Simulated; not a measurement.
# Single-point calculation, with input and output: Pt

- system: Pt (Fm-3m, 1 atom in the cell)
- method: DFT, PBE, paw_fr, spin-orbit coupling

The structure derives from a Materials Project entry.

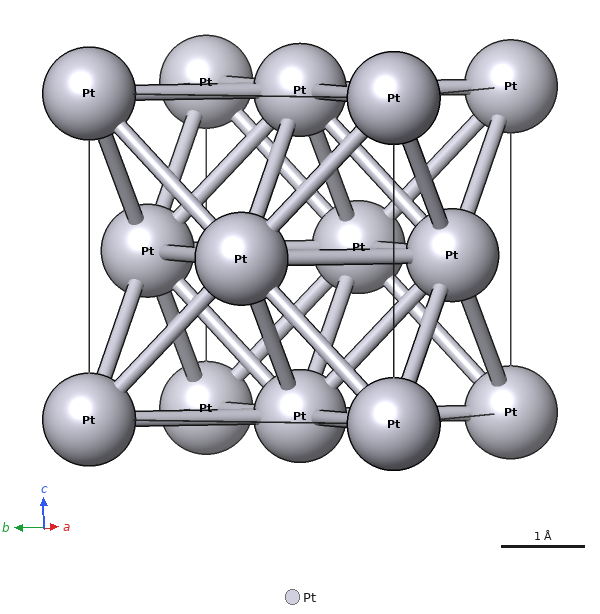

The structure as given in the input (ball-and-stick view of the cell 4 times as large as that of the calculation, set on its symmetry axes, seen at an oblique angle). Near neighbours in the crystal (not all of them lie inside the picture): Pt has 12 Pt at 2.81 Å.

## Input
```yaml
crystal:
  lattice:
    - [2.8073770645, 0.0, 0.0]
    - [-1.4036885323, 2.4312598559, 0.0]
    - [1.4036885323, 0.810419952, 2.2922137745]
  atoms:
    - { symbol: Pt, position: [0.0, 0.0, 0.0] }
basis:
  ecutwfc: 420
kpoints:
  mp_grid: { grid: [12, 12, 15] }
hamiltonian:
  xc: pbe
  pseudopotentials: { kind: paw_fr }
scf:
  occupations: { method: gaussian, width: 0.2 }
output:
  forces: true
  eigenvalues: true
  stress: true
magnetization:
  noncollinear: true
  spin_orbit: true
```

Machine: 4 threads of Arm Neoverse V2, 24 GiB of memory available, shared host.

Launched with:
```bash
dft run input.yaml --threads 4 --pin off --max-ram 8192MiB --backend cpu --events-out ev --progress --plain --runs-dir out
```

## Log
```
Warning: crystal.symmetry: narrowed to the stabiliser of the k-point mesh — unitary ops 48 → 4, anti-unitary 48 → 4; excluded 88 operations that carry a point of the 12×12×15 mesh (shift [0, 0, 0]) off the mesh (the run samples exactly the mesh kpoints.mp_grid names, as under crystal.symmetry.detect: false, and its converged state has the mesh's symmetry, not the crystal's; ε∞, the Born charges and the force constants of a linear response (`dielectric:` by the response, `phonons.method: dfpt`) are averaged over those of the crystal's operations that the state keeps within a tolerance, where `mesh_tensors`, `unaveraged_element` or `gamma_mean_max_change_ev_ang2` stands beside them; a row that `dielectric.field_direction` solves alone is averaged likewise, with nothing beside; a Γ-centred mesh of equal divisions is mapped onto itself by every operation and keeps the whole group, as does a half-shifted one under kpoints.further_shifts: images)
Engine: dft, aarch64-unknown-linux-gnu
Pseudopotentials: kind: paw_fr
Pseudopotential: Pt, paw_fr, valence charge 18, recommended cutoff 420 eV (normal), Pt.paw#standard-fr
Functional definition: PBE
  parameter kappa = 0.804
  parameter beta = 0.06672455060314922
  exchange = pbe_x(kappa = kappa, mu = beta*pi^2/3)
  correlation = pbe_c(beta = beta)
non-collinear run that drives no moment, with spin-orbit: no starting moment large enough to seed its density (crystal.atoms[].spin), no starting occupations that ask for one, no magnetisation constraint and no magnetic field, so the semilocal B_xc is pinned to zero
Crystal: 1 atoms, lattice volume = 15.645 Å³
Basis set: ecut = 420 eV, 331 PW (Γ), exchange–correlation on 40×40×40 points (8 copies of the dense FFT grid, shifted against one another)
Bands: 26, of which v1, the nominal top of the filled ones, is band 18 counted from 1 (17 counted from 0)
Symmetry: 4 space group operations + 4 with time reversal
k-points: 589 of 2160
Projection manifold: j_resolved (fully-relativistic pseudo-atomic orbitals)
Non-local potential: Pt, projectors of the file, l = 0: 3, l = 1: 4, l = 2: 4, l = 3: 2
PAW form: soft (Blöchl's): semilocal exchange-correlation on the pseudo side does not see the compensation charge
PAW one-centre angular grid: Pt, 590 points (default); XC on 64 Gauss nodes
Initial density: superposition of atomic densities (chi_scale 0.1, normalization cell)
Initial wavefunctions: pseudopotential atomic-orbital guess
Functional: x = pbe(κ = 0.804, μ = 0.2195149727645171), c = pbe(β = 0.06672455060314922)
SCF iter   1: F=—  HF=-12558.016869 eV  |F-HF|=—  |Δ(HF+E_count)|=         —  Δρ=8.55e-2  dr2=1.11e0  dr2_m=0.00e0 (ungated)  ethr=3.10e-3  |M|=0.00e0 ∫|m|=0.00e0 μB  |m|>n=0.0e0 m-floor=0.0e0 τ_xc=0.0e0  β_m=0.30  ⟨swp⟩=5.9  Hψ=34716  notcnv=0  defer=314
preconditioner: auto → none  [metal: Δε(μ)=0.004 eV  Ē_g=13.547 eV  σ=0.200 eV  W_gap=0.01  n_scr=8 (ndim 8)  ℏωp=29.7 eV  f_vac=0.000  D(μ)=1.46/eV (n_scr^D=14)  sad-step TF]
SCF iter   2: F=—  HF=-12557.821919 eV  |F-HF|=—  |Δ(HF+E_count)|=   1.95e-1  Δρ=5.82e-2  dr2=5.08e-1  dr2_m=0.00e0 (ungated)  ethr=3.10e-3  |M|=0.00e0 ∫|m|=0.00e0 μB  |m|>n=0.0e0 m-floor=0.0e0 τ_xc=0.0e0  β_m=0.60  ⟨swp⟩=2.0  Hψ=11125  notcnv=0  defer=1508
SCF iter   3: F=—  HF=-12557.669306 eV  |F-HF|=—  |Δ(HF+E_count)|=   1.53e-1  Δρ=7.55e-3  dr2=3.49e-3  dr2_m=0.00e0 (ungated)  ethr=2.82e-3  |M|=0.00e0 ∫|m|=0.00e0 μB  |m|>n=0.0e0 m-floor=0.0e0 τ_xc=0.0e0  β_m=0.80  ⟨swp⟩=2.0  Hψ=11091  notcnv=0  defer=1508
SCF iter   4: F=—  HF=-12557.671454 eV  |F-HF|=—  |Δ(HF+E_count)|=   2.15e-3  Δρ=1.54e-3  dr2=3.55e-4  dr2_m=0.00e0 (ungated)  ethr=1.94e-5  |M|=0.00e0 ∫|m|=0.00e0 μB  |m|>n=0.0e0 m-floor=0.0e0 τ_xc=0.0e0  β_m=0.68  ⟨swp⟩=2.8  Hψ=14234  notcnv=0  defer=1654
SCF iter   5: F=—  HF=-12557.671334 eV  |F-HF|=—  |Δ(HF+E_count)|=   1.20e-4  Δρ=6.99e-5  dr2=3.95e-7  dr2_m=0.00e0 (ungated)  ethr=1.97e-6  |M|=0.00e0 ∫|m|=0.00e0 μB  |m|>n=0.0e0 m-floor=0.0e0 τ_xc=0.0e0  β_m=0.79  ⟨swp⟩=2.0  Hψ=9817  notcnv=0  defer=1654
SCF iter   6: F=—  HF=-12557.671334 eV  |F-HF|=—  |Δ(HF+E_count)|=   5.71e-7  Δρ=1.99e-5  dr2=2.96e-8  dr2_m=0.00e0 (ungated)  ethr=5.56e-10  |M|=0.00e0 ∫|m|=0.00e0 μB  |m|>n=0.0e0 m-floor=0.0e0 τ_xc=0.0e0  β_m=0.78  ⟨swp⟩=8.8  Hψ=37446  notcnv=0
SCF iter   7: F=-12557.671334 eV  HF=-12557.671334 eV  |F-HF|=1.54e-9  |Δ(HF+E_count)|=   2.48e-9  Δρ=5.53e-6  dr2=2.37e-9  dr2_m=0.00e0 (ungated)  ethr=1.65e-10  |M|=0.00e0 ∫|m|=0.00e0 μB  |m|>n=0.0e0 m-floor=0.0e0 τ_xc=0.0e0  ⟨swp⟩=1.1  Hψ=22536  notcnv=0
SCF 1 converged in 7 iterations: F = -12557.671334 eV  dr2 = 2.37e-9
  greatest PAW one-centre occupation: 1.000 electrons in one spin orbital (limit 2), on the Pt atom at site 0 (counted from 0), in its partial waves of l = 0
SCF converged after 7 iterations
Magnetization: |M| = 0.0000 μB,  M = (+0.0000, +0.0000, +0.0000) μB
Absolute magnetization: 0.0000 μB (∫|m|)
  site 0: m = (+0.0000, +0.0000, +0.0000) μB, |m| = 0.0000 μB  (R = 1.16 Å)
Free energy (F): -12557.671334 eV
Harris-Foulkes:  -12557.671334 eV  (|F-HF|=1.54e-9)
Internal energy: -12557.640929 eV  (E = F + TS)
E sigma→0 (E₀):  -12557.656131 eV
Entropy (-TS):   -0.030405 eV (-30.405 meV/atom)
Fermi energy:    22.391741 eV
--- Per-component energies (eV) ---
  E_band       = -150.642972
  E_kinetic    = 636.628189
  E_local      = -1503.774443  (includes V_loc(G=0)·N_el)
  E_nonlocal   = 188.025498
  E_hartree    = 557.264321
  E_xc         = -261.702961
  E_vxc        = -302.788749  (∫ρ·V_xc dr)
  E_paw        = -9480.207297  (= ΣΔE_a)
  E_vpaw       = -283.263795  (= ΣTr[D̂ρ^β])
  E_aug_tail   = 0.000171  (compensation charges beyond the density's cutoff)
  E_ewald      = -2693.874407
  E_smearing   = -0.030405  (= −TS)
  E_closure    = 0.000000  (closes the sum)
  Σ components = -12557.671334   (vs F -12557.671334, Δ=0.00e0)
--- Forces (eV/Å), atoms counted from 1 ---
  atom   1  Pt     0.00000000     0.00000000     0.00000000
  max |Σ_I F_I| component: 0.00e0 eV/Å
--- Stress (GPa, compression-positive) ---
        0.548430      -0.009746      -0.051534
       -0.009746       0.559684      -0.029753
       -0.051534      -0.029753       0.472719
  P = ⅓ Tr σ = 0.5269 GPa (5.269 kbar)
--- Band table (eV; the first three rows and the last of 589) ---
  k-point 0: bands = ["-75.8777", "-75.8777", "-41.1079", "-41.1079", "-26.0032", "-26.0032", "-26.0007", "-26.0007", "12.4841", "12.4841", "18.2656", "18.2656", "18.2673", "18.2673", "19.2567", "19.2567", "20.9595", "20.9595", "20.9603", "20.9603", "37.0101", "37.0101", "41.1504", "41.1504", "41.9108", "41.9108"]
  k-point 1: bands = ["-75.8765", "-75.8765", "-41.1117", "-41.1117", "-26.0204", "-26.0204", "-26.0041", "-26.0041", "12.6564", "12.6564", "18.2527", "18.2527", "18.3070", "18.3070", "19.2845", "19.2845", "20.8970", "20.8970", "20.9551", "20.9551", "37.2687", "37.2687", "40.6393", "40.6393", "41.7666", "41.7666"]
  k-point 2: bands = ["-75.8731", "-75.8731", "-41.1227", "-41.1227", "-26.0687", "-26.0687", "-26.0136", "-26.0136", "13.1501", "13.1501", "18.1881", "18.1881", "18.3939", "18.3939", "19.4118", "19.4118", "20.7460", "20.7460", "20.9818", "20.9818", "37.9207", "37.9207", "38.9550", "38.9550", "42.3674", "42.3674"]
  k-point 588: bands = ["-75.8496", "-75.8496", "-41.1981", "-41.1981", "-26.3868", "-26.3868", "-26.0827", "-26.0827", "15.3346", "15.3346", "18.1120", "18.1120", "19.1158", "19.1158", "21.4092", "21.4092", "22.2755", "22.2755", "22.9206", "22.9206", "27.9830", "27.9830", "36.6112", "36.6112", "40.1385", "40.1385"]
```

## Summary

- outcome: converged
- space group (tolerance 0.01 Å): Fm-3m (225)
- electrons treated: 18
- free energy: −12557.6713 eV
- Fermi energy: 22.392 eV
- gap on the k-point mesh: none (metallic)
- net moment of the cell: 0.00 μB
- integrated absolute moment: 0.00 μB
- pressure: 0.53 GPa
- largest force (length of the vector): under 0.001 eV/Å
- wall time: 7.2 s (CPU time 28 s)
- peak memory: 0.65 GiB

## Notes

These settings are looser than, or depart from, a standard set-up, so the numbers are not reference values for this system. The program warns: the k-point mesh lowers the symmetry that the run can use.
